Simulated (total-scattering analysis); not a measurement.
# Liquid Au₀.₆₆Pt₀.₃₄: neighbours and angles

The sample is liquid Au₀.₆₆Pt₀.₃₄ at 1890 K, 500 atoms in a periodic box. The method: classical molecular dynamics, EAM universal-3 functions (Foiles, Baskes and Daw, Phys. Rev. B 33, 7983 (1986)). The density is 17.75 g/cm³. All curves are averages over 5.2 ps.

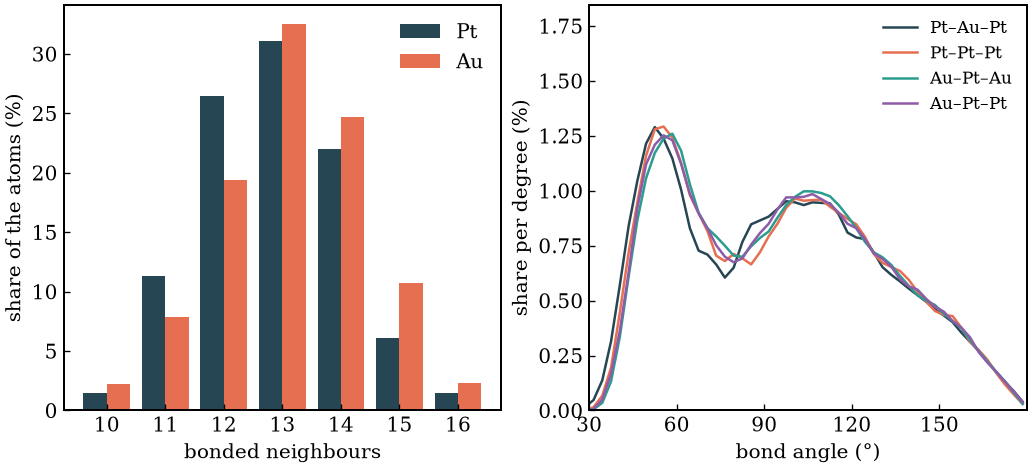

Two atoms count as bonded up to 3.92 Å for Au–Au, 3.92 Å for Pt–Au and 3.82 Å for Pt–Pt, each the first minimum of its pair function. 31 % of the Pt atoms have 13 neighbours (12.85 on average). 32 % of the Au atoms have 13 neighbours (13.10 on average). The Pt–Au–Pt angle has maxima near 53° and 99°. The angles between two bonds at an atom cluster around 55° and 101°. An angle near 60° belongs to three atoms that are all neighbours of one another, as in dense packings. The Au–Pt–Au angle has maxima near 58° and 105°.

Unless a measurement is named, the values are calculated.

The run (LAMMPS, dynamics of 29500 steps in all, Pt42Au83, 500 atoms) took 15 s on 1 thread of Arm Neoverse V2, shared host.
